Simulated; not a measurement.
**AlBH₂ (triplet): PBE, r2SCAN, PBE0, B3LYP, wB97M-V, B2PLYP over vertical spin and charge gaps, cc-pVDZ**

Aim: run AlBH₂ (triplet) with these functionals over vertical spin and charge gaps, and hold them against the top wave-function level at the same points.

Program: an electronic-structure code, Gaussian basis. Level of theory: cc-pVDZ, all electrons in the functionals, frozen cores in the correlation of double hybrids and RPA. These are calculated values, not measurements.

Plan: PBE, r2SCAN, PBE0, B3LYP, wB97M-V, B2PLYP, at charge 0, triplet; charge 0, singlet; charge 0, quintet; charge 1, doublet; charge 1, quartet.

10 further runs of the same task are left out: 4 for a known fault of the program, 6 set aside as unsound or not needed.

## Step 1: The geometry

The geometry is a PBE0/def2-TZVP stationary point (not a proven minimum).

4 atoms, charge 0, spin multiplicity 3.

Atoms are counted from 1 here; the program's logs count them from 0.

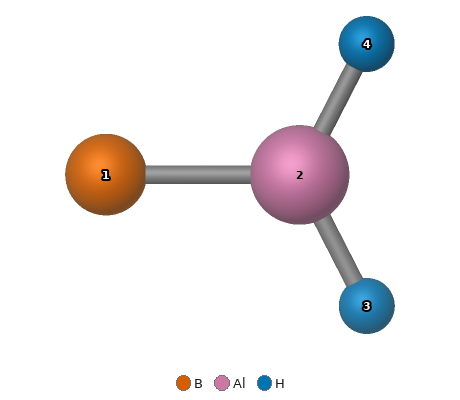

The geometry (boron orange, aluminium pink, hydrogen blue); atoms are numbered from 1 in the order of the file.

No dispersion term is added; wB97M-V holds VV10 nonlocal correlation. B3LYP takes the VWN-RPA correlation.

The geometry shown and the zero of energy belong to the point charge 0, triplet. The yardstick, UCCSDTQ, and other wave-function levels (R restricted, U unrestricted, valence and pair active spaces) come from earlier runs.

## Step 2: PBE, charge 0, triplet

Input file in.yaml:

```yaml
crystal:
  periodic: [false, false, false]
  atoms:
    - {symbol: B, position_ang: [0.000000, 0.000000, 1.551119]}
    - {symbol: Al, position_ang: [0.000000, 0.000000, -0.528209]}
    - {symbol: H, position_ang: [0.000000, -1.411327, -1.248716]}
    - {symbol: H, position_ang: [0.000000, 1.411327, -1.248716]}
basis:
  gaussian: {orbitals: cc-pVDZ}
magnetization: {spin_polarized: true, initial_magnetization: 2}
hamiltonian: {xc: {name: PBE}}
output: {orbitals: {seedname: orbitals}}
```

The run is started by

```bash
$ dft run in.yaml --threads 1 --pin off --events-out ev --progress --plain --max-ram 2816MiB --backend cpu
```

Standard output (excerpt; [...] marks lines left out):

```text
Functional definition: PBE
  name "PBE"
  cite "Perdew, Burke & Ernzerhof, Phys. Rev. Lett. 77, 3865 (1996) doi:10.1103/PhysRevLett.77.3865"
  parent pbe
[...]
523 factors; their error is unknown
[...]
mean field -7295.53273688 eV, -268.1058829906 hartree, gradient 5.1e-5 eV, S^2 2.002872; 4 other end points of the search recorded, 0 dependent functions left out
reference -7295.53277446 eV, -268.1058843718 hartree; 11, 9 occupied and 31, 33 virtual orbitals, 523 factors
Total energy: -7295.53277446 eV, -268.1058843718 hartree
```

Wall time 1.4 s (1 thread of AMD EPYC 7R13, shared host); peak memory 0.26 GiB.

From the report: ⟨S²⟩ of the determinant 2.003 (pure triplet: 2.00).

## Step 3: PBE, charge 0, singlet

in.yaml: that of step 2 with these lines changed.

```diff
@@ -9,3 +9,3 @@
   gaussian: {orbitals: cc-pVDZ}
-magnetization: {spin_polarized: true, initial_magnetization: 2}
+magnetization: {spin_polarized: true, initial_magnetization: 0}
 hamiltonian: {xc: {name: PBE}}
```

Launched as before.

Standard output (excerpt; [...] marks lines left out):

```text
Functional definition: PBE
  name "PBE"
  cite "Perdew, Burke & Ernzerhof, Phys. Rev. Lett. 77, 3865 (1996) doi:10.1103/PhysRevLett.77.3865"
  parent pbe
[...]
523 factors; their error is unknown
[...]
mean field -7295.32467639 eV, -268.0982369086 hartree, gradient 2.8e-6 eV, S^2 0.942065; 19 other end points of the search recorded, 0 dependent functions left out
reference -7295.32471238 eV, -268.0982382311 hartree; 10, 10 occupied and 32, 32 virtual orbitals, 523 factors
Total energy: -7295.32471238 eV, -268.0982382311 hartree
```

It took 7 s on 1 thread of AMD EPYC 7R13, shared host; peak memory 0.26 GiB.

From the report: ⟨S²⟩ of the determinant 0.942 (pure singlet: 0.00). The determinant is far from a pure spin state, so its energy mixes those of several spin states (harmless only where they are near-degenerate, as at dissociation).

From charge 0, triplet: +0.208 eV.

## Step 4: PBE, charge 0, quintet

in.yaml: that of step 3 with these lines changed.

```diff
@@ -9,3 +9,3 @@
   gaussian: {orbitals: cc-pVDZ}
-magnetization: {spin_polarized: true, initial_magnetization: 0}
+magnetization: {spin_polarized: true, initial_magnetization: 4}
 hamiltonian: {xc: {name: PBE}}
```

Same command.

Standard output (excerpt; [...] marks lines left out):

```text
Functional definition: PBE
  name "PBE"
  cite "Perdew, Burke & Ernzerhof, Phys. Rev. Lett. 77, 3865 (1996) doi:10.1103/PhysRevLett.77.3865"
  parent pbe
[...]
523 factors; their error is unknown
[...]
mean field -7291.86909058 eV, -267.9712464723 hartree, gradient 3.3e-5 eV, S^2 6.001795; 4 other end points of the search recorded, 0 dependent functions left out
reference -7291.86912870 eV, -267.9712478732 hartree; 12, 8 occupied and 30, 34 virtual orbitals, 523 factors
Total energy: -7291.86912870 eV, -267.9712478732 hartree
```

It took 1.6 s on 1 thread of AMD EPYC 7R13, shared host; peak memory 0.26 GiB.

From the report: ⟨S²⟩ of the determinant 6.002 (pure quintet: 6.00).

From charge 0, triplet: +3.664 eV.

## Step 5: PBE, charge 1, doublet

in.yaml: that of step 4 with these lines changed.

```diff
@@ -9,3 +9,4 @@
   gaussian: {orbitals: cc-pVDZ}
-magnetization: {spin_polarized: true, initial_magnetization: 4}
+total_charge: 1
+magnetization: {spin_polarized: true, initial_magnetization: 1}
 hamiltonian: {xc: {name: PBE}}
```

Launched as before.

Standard output (excerpt; [...] marks lines left out):

```text
Functional definition: PBE
  name "PBE"
  cite "Perdew, Burke & Ernzerhof, Phys. Rev. Lett. 77, 3865 (1996) doi:10.1103/PhysRevLett.77.3865"
  parent pbe
[...]
523 factors; their error is unknown
[...]
mean field -7287.22135503 eV, -267.8004453413 hartree, gradient 3.7e-5 eV, S^2 0.753131; 8 other end points of the search recorded, 0 dependent functions left out
reference -7287.22139538 eV, -267.8004468242 hartree; 10, 9 occupied and 32, 33 virtual orbitals, 523 factors
Total energy: -7287.22139538 eV, -267.8004468242 hartree
```

Wall time 2.3 s (1 thread of AMD EPYC 7R13, shared host); peak memory 0.26 GiB.

From the report: ⟨S²⟩ of the determinant 0.753 (pure doublet: 0.75).

From charge 0, triplet: +8.311 eV.

## Step 6: PBE, charge 1, quartet

in.yaml: that of step 5 with these lines changed.

```diff
@@ -10,3 +10,3 @@
 total_charge: 1
-magnetization: {spin_polarized: true, initial_magnetization: 1}
+magnetization: {spin_polarized: true, initial_magnetization: 3}
 hamiltonian: {xc: {name: PBE}}
```

The command is unchanged.

Standard output (excerpt; [...] marks lines left out):

```text
Functional definition: PBE
  name "PBE"
  cite "Perdew, Burke & Ernzerhof, Phys. Rev. Lett. 77, 3865 (1996) doi:10.1103/PhysRevLett.77.3865"
  parent pbe
[...]
523 factors; their error is unknown
[...]
mean field -7284.59771050 eV, -267.7040281831 hartree, gradient 1.7e-5 eV, S^2 3.761035; 12 other end points of the search recorded, 0 dependent functions left out
reference -7284.59775288 eV, -267.7040297406 hartree; 11, 8 occupied and 31, 34 virtual orbitals, 523 factors
Total energy: -7284.59775288 eV, -267.7040297406 hartree
```

Run time: 3.1 s. Hardware: 1 thread of AMD EPYC 7R13, shared host; peak memory 0.26 GiB.

From the report: ⟨S²⟩ of the determinant 3.761 (pure quartet: 3.75).

From charge 0, triplet: +10.935 eV.

## Step 7: r2SCAN, charge 0, triplet

in.yaml: that of step 6 with these lines changed.

```diff
@@ -9,5 +9,3 @@
   gaussian: {orbitals: cc-pVDZ}
-total_charge: 1
-magnetization: {spin_polarized: true, initial_magnetization: 3}
-hamiltonian: {xc: {name: PBE}}
-output: {orbitals: {seedname: orbitals}}
+magnetization: {spin_polarized: true, initial_magnetization: 2}
+hamiltonian: {xc: {name: r2SCAN}}
```

Same command.

Standard output (excerpt; [...] marks lines left out):

```text
Functional definition: r2SCAN
  name "r2SCAN"
  cite "Furness, Kaplan, Ning, Perdew & Sun, J. Phys. Chem. Lett. 11, 8208 (2020) doi:10.1021/acs.jpclett.0c02405"
  cite "Furness, Kaplan, Ning, Perdew & Sun, J. Phys. Chem. Lett. 11, 9248 (2020) doi:10.1021/acs.jpclett.0c03077"
  parent r2scan
[...]
523 factors; their error is unknown
[...]
mean field -7299.48418314 eV, -268.2510959623 hartree, gradient 2.7e-5 eV, S^2 2.004802; 4 other end points of the search recorded, 0 dependent functions left out
reference -7299.48419747 eV, -268.2510964889 hartree; 11, 9 occupied and 31, 33 virtual orbitals, 523 factors
Total energy: -7299.48419747 eV, -268.2510964889 hartree
```

Wall time 3 s (1 thread of AMD EPYC 7R13, shared host); peak memory 0.26 GiB.

From the report: ⟨S²⟩ of the determinant 2.005 (pure triplet: 2.00).

## Step 8: r2SCAN, charge 0, singlet

in.yaml: that of step 7 with these lines changed.

```diff
@@ -9,3 +9,3 @@
   gaussian: {orbitals: cc-pVDZ}
-magnetization: {spin_polarized: true, initial_magnetization: 2}
+magnetization: {spin_polarized: true, initial_magnetization: 0}
 hamiltonian: {xc: {name: r2SCAN}}
```

Launched as before.

Standard output (excerpt; [...] marks lines left out):

```text
Functional definition: r2SCAN
  name "r2SCAN"
  cite "Furness, Kaplan, Ning, Perdew & Sun, J. Phys. Chem. Lett. 11, 8208 (2020) doi:10.1021/acs.jpclett.0c02405"
  cite "Furness, Kaplan, Ning, Perdew & Sun, J. Phys. Chem. Lett. 11, 9248 (2020) doi:10.1021/acs.jpclett.0c03077"
  parent r2scan
[...]
523 factors; their error is unknown
[...]
mean field -7299.20366463 eV, -268.2407870972 hartree, gradient 6.1e-6 eV, S^2 0.968034; 16 other end points of the search recorded, 0 dependent functions left out
reference -7299.20367872 eV, -268.2407876151 hartree; 10, 10 occupied and 32, 32 virtual orbitals, 523 factors
Total energy: -7299.20367872 eV, -268.2407876151 hartree
```

It took 16 s on 1 thread of AMD EPYC 7R13, shared host; peak memory 0.26 GiB.

From the report: ⟨S²⟩ of the determinant 0.968 (pure singlet: 0.00). The determinant is far from a pure spin state, so its energy mixes those of several spin states (harmless only where they are near-degenerate, as at dissociation).

From charge 0, triplet: +0.281 eV.

## Step 9: r2SCAN, charge 0, quintet

in.yaml: that of step 8 with these lines changed.

```diff
@@ -9,3 +9,3 @@
   gaussian: {orbitals: cc-pVDZ}
-magnetization: {spin_polarized: true, initial_magnetization: 0}
+magnetization: {spin_polarized: true, initial_magnetization: 4}
 hamiltonian: {xc: {name: r2SCAN}}
```

The command is unchanged.

Standard output (excerpt; [...] marks lines left out):

```text
Functional definition: r2SCAN
  name "r2SCAN"
  cite "Furness, Kaplan, Ning, Perdew & Sun, J. Phys. Chem. Lett. 11, 8208 (2020) doi:10.1021/acs.jpclett.0c02405"
  cite "Furness, Kaplan, Ning, Perdew & Sun, J. Phys. Chem. Lett. 11, 9248 (2020) doi:10.1021/acs.jpclett.0c03077"
  parent r2scan
[...]
523 factors; their error is unknown
[...]
mean field -7296.03741319 eV, -268.1244295028 hartree, gradient 1.2e-5 eV, S^2 6.005020; 4 other end points of the search recorded, 0 dependent functions left out
reference -7296.03742746 eV, -268.1244300273 hartree; 12, 8 occupied and 30, 34 virtual orbitals, 523 factors
Total energy: -7296.03742746 eV, -268.1244300273 hartree
```

It took 3.5 s on 1 thread of AMD EPYC 7R13, shared host; peak memory 0.26 GiB.

From the report: ⟨S²⟩ of the determinant 6.005 (pure quintet: 6.00).

From charge 0, triplet: +3.447 eV.

## Step 10: r2SCAN, charge 1, doublet

in.yaml: that of step 9 with these lines changed.

```diff
@@ -9,3 +9,5 @@
   gaussian: {orbitals: cc-pVDZ}
-magnetization: {spin_polarized: true, initial_magnetization: 4}
+total_charge: 1
+magnetization: {spin_polarized: true, initial_magnetization: 1}
 hamiltonian: {xc: {name: r2SCAN}}
+output: {forces: true}
```

Same command.

Standard output:

```text
Functional definition: r2SCAN
  name "r2SCAN"
  cite "Furness, Kaplan, Ning, Perdew & Sun, J. Phys. Chem. Lett. 11, 8208 (2020) doi:10.1021/acs.jpclett.0c02405"
  cite "Furness, Kaplan, Ning, Perdew & Sun, J. Phys. Chem. Lett. 11, 9248 (2020) doi:10.1021/acs.jpclett.0c03077"
  parent r2scan
  parameter k0 = 0.174
  parameter k1 = 0.065
  parameter a1 = 4.9479
  exchange = r2scan_x(k0 = k0, k1 = k1, a1 = a1)
  correlation = r2scan_c
523 factors; their error is unknown
mean field evaluation 1: about -7290.0720 eV, gradient 9.2e0 eV
mean field evaluation 2: about -7283.9499 eV, gradient 2.5e1 eV
mean field evaluation 4: about -7291.0757 eV, gradient 3.1e-1 eV
mean field evaluation 8: about -7291.0414 eV, gradient 9.1e-3 eV
mean field evaluation 16: about -7291.0414 eV, gradient 2.7e-5 eV
mean field evaluation 32: about -7290.8922 eV, gradient 1.4e0 eV
mean field -7291.04139914 eV, -267.9408293731 hartree, gradient 2.7e-5 eV, S^2 0.755170; 4 other end points of the search recorded, 0 dependent functions left out
the calculation of the forces begins
reference -7291.04141352 eV, -267.9408299014 hartree; 10, 9 occupied and 32, 33 virtual orbitals, 523 factors
Total energy: -7291.04141352 eV, -267.9408299014 hartree
Atom 0 at     0.000000     0.000000     1.551119 Å, force    -0.000000    -0.000000     1.957687 eV/Å
Atom 1 at     0.000000     0.000000    -0.528209 Å, force     0.000000    -0.000000    -2.663508 eV/Å
Atom 2 at     0.000000    -1.411327    -1.248716 Å, force     0.000000    -0.097284     0.352910 eV/Å
Atom 3 at     0.000000     1.411327    -1.248716 Å, force    -0.000000     0.097284     0.352910 eV/Å
Dipole moment:    -0.000000    -0.000000     0.624490 e Å
```

Run time: 3.3 s. Hardware: 1 thread of AMD EPYC 7R13, shared host; peak memory 0.26 GiB.

From the report: ⟨S²⟩ of the determinant 0.755 (pure doublet: 0.75).

From charge 0, triplet: +8.443 eV.

## Step 11: r2SCAN, charge 1, quartet

in.yaml: that of step 10 with these lines changed.

```diff
@@ -10,3 +10,3 @@
 total_charge: 1
-magnetization: {spin_polarized: true, initial_magnetization: 1}
+magnetization: {spin_polarized: true, initial_magnetization: 3}
 hamiltonian: {xc: {name: r2SCAN}}
```

Launched as before.

Standard output:

```text
Functional definition: r2SCAN
  name "r2SCAN"
  cite "Furness, Kaplan, Ning, Perdew & Sun, J. Phys. Chem. Lett. 11, 8208 (2020) doi:10.1021/acs.jpclett.0c02405"
  cite "Furness, Kaplan, Ning, Perdew & Sun, J. Phys. Chem. Lett. 11, 9248 (2020) doi:10.1021/acs.jpclett.0c03077"
  parent r2scan
  parameter k0 = 0.174
  parameter k1 = 0.065
  parameter a1 = 4.9479
  exchange = r2scan_x(k0 = k0, k1 = k1, a1 = a1)
  correlation = r2scan_c
523 factors; their error is unknown
mean field evaluation 1: about -7287.3685 eV, gradient 1.0e1 eV
mean field evaluation 2: about -7279.8779 eV, gradient 2.3e1 eV
mean field evaluation 4: about -7288.4590 eV, gradient 1.4e0 eV
mean field evaluation 8: about -7288.4628 eV, gradient 6.3e-2 eV
mean field evaluation 16: about -7288.4629 eV, gradient 5.3e-5 eV
mean field evaluation 32: about -7287.9985 eV, gradient 8.7e-6 eV
mean field evaluation 64: about -7287.9905 eV, gradient 3.9e0 eV
mean field -7288.46290359 eV, -267.8460714092 hartree, gradient 6.8e-6 eV, S^2 3.777218; 10 other end points of the search recorded, 0 dependent functions left out
the calculation of the forces begins
reference -7288.46291854 eV, -267.8460719589 hartree; 11, 8 occupied and 31, 34 virtual orbitals, 523 factors
Total energy: -7288.46291854 eV, -267.8460719589 hartree
Atom 0 at     0.000000     0.000000     1.551119 Å, force     0.000000     0.000000     0.142302 eV/Å
Atom 1 at     0.000000     0.000000    -0.528209 Å, force     0.000000     0.000000     2.437300 eV/Å
Atom 2 at     0.000000    -1.411327    -1.248716 Å, force     0.000000    -0.963820    -1.289801 eV/Å
Atom 3 at     0.000000     1.411327    -1.248716 Å, force    -0.000000     0.963819    -1.289801 eV/Å
Dipole moment:     0.000000    -0.000000    -0.370867 e Å
```

Wall time 7 s (1 thread of AMD EPYC 7R13, shared host); peak memory 0.26 GiB.

From the report: ⟨S²⟩ of the determinant 3.777 (pure quartet: 3.75).

From charge 0, triplet: +11.021 eV.

## Step 12: PBE0, charge 0, triplet

in.yaml: that of step 11 with these lines changed.

```diff
@@ -9,5 +9,4 @@
   gaussian: {orbitals: cc-pVDZ}
-total_charge: 1
-magnetization: {spin_polarized: true, initial_magnetization: 3}
-hamiltonian: {xc: {name: r2SCAN}}
-output: {forces: true}
+magnetization: {spin_polarized: true, initial_magnetization: 2}
+hamiltonian: {xc: {name: PBE0}}
+output: {orbitals: {seedname: orbitals}}
```

Same command.

Standard output (excerpt; [...] marks lines left out):

```text
Functional definition: PBE0
  name "PBE0"
  cite "Adamo & Barone, J. Chem. Phys. 110, 6158 (1999) doi:10.1063/1.478522"
  cite "Perdew, Burke & Ernzerhof, Phys. Rev. Lett. 77, 3865 (1996) doi:10.1103/PhysRevLett.77.3865"
  parent pbe
[...]
399 factors; integrals over basis functions are off by at most 8.9e-4 eV
[...]
mean field -7296.47211577 eV, -268.1404045280 hartree, gradient 2.1e-5 eV, S^2 2.002887; 1 other end points of the search recorded, 0 dependent functions left out
reference -7296.47214443 eV, -268.1404055813 hartree; 11, 9 occupied and 31, 33 virtual orbitals, 399 factors
Total energy: -7296.47214443 eV, -268.1404055813 hartree
```

Wall time 1.1 s (1 thread of AMD EPYC 7R13, shared host); peak memory 0.26 GiB.

From the report: ⟨S²⟩ of the determinant 2.003 (pure triplet: 2.00).

## Step 13: PBE0, charge 0, singlet

in.yaml: that of step 12 with these lines changed.

```diff
@@ -9,3 +9,3 @@
   gaussian: {orbitals: cc-pVDZ}
-magnetization: {spin_polarized: true, initial_magnetization: 2}
+magnetization: {spin_polarized: true, initial_magnetization: 0}
 hamiltonian: {xc: {name: PBE0}}
```

Same command.

Standard output (excerpt; [...] marks lines left out):

```text
Functional definition: PBE0
  name "PBE0"
  cite "Adamo & Barone, J. Chem. Phys. 110, 6158 (1999) doi:10.1063/1.478522"
  cite "Perdew, Burke & Ernzerhof, Phys. Rev. Lett. 77, 3865 (1996) doi:10.1103/PhysRevLett.77.3865"
  parent pbe
[...]
399 factors; integrals over basis functions are off by at most 8.9e-4 eV
[...]
mean field -7296.26202465 eV, -268.1326838217 hartree, gradient 8.4e-6 eV, S^2 0.930602; 9 other end points of the search recorded, 0 dependent functions left out
reference -7296.26205207 eV, -268.1326848294 hartree; 10, 10 occupied and 32, 32 virtual orbitals, 399 factors
Total energy: -7296.26205207 eV, -268.1326848294 hartree
```

Wall time 4.4 s (1 thread of AMD EPYC 7R13, shared host); peak memory 0.26 GiB.

From the report: ⟨S²⟩ of the determinant 0.931 (pure singlet: 0.00). The determinant is far from a pure spin state, so its energy mixes those of several spin states (harmless only where they are near-degenerate, as at dissociation).

From charge 0, triplet: +0.210 eV.

## Step 14: PBE0, charge 0, quintet

in.yaml: that of step 13 with these lines changed.

```diff
@@ -9,3 +9,3 @@
   gaussian: {orbitals: cc-pVDZ}
-magnetization: {spin_polarized: true, initial_magnetization: 0}
+magnetization: {spin_polarized: true, initial_magnetization: 4}
 hamiltonian: {xc: {name: PBE0}}
```

The command is unchanged.

Standard output (excerpt; [...] marks lines left out):

```text
Functional definition: PBE0
  name "PBE0"
  cite "Adamo & Barone, J. Chem. Phys. 110, 6158 (1999) doi:10.1063/1.478522"
  cite "Perdew, Burke & Ernzerhof, Phys. Rev. Lett. 77, 3865 (1996) doi:10.1103/PhysRevLett.77.3865"
  parent pbe
[...]
399 factors; integrals over basis functions are off by at most 8.9e-4 eV
[...]
mean field -7292.74907611 eV, -268.0035853440 hartree, gradient 1.3e-5 eV, S^2 6.003243; 3 other end points of the search recorded, 0 dependent functions left out
reference -7292.74910487 eV, -268.0035864012 hartree; 12, 8 occupied and 30, 34 virtual orbitals, 399 factors
Total energy: -7292.74910487 eV, -268.0035864012 hartree
```

It took 2.4 s on 1 thread of AMD EPYC 7R13, shared host; peak memory 0.26 GiB.

From the report: ⟨S²⟩ of the determinant 6.003 (pure quintet: 6.00).

From charge 0, triplet: +3.723 eV.

(Continued in part 2 of 3.)
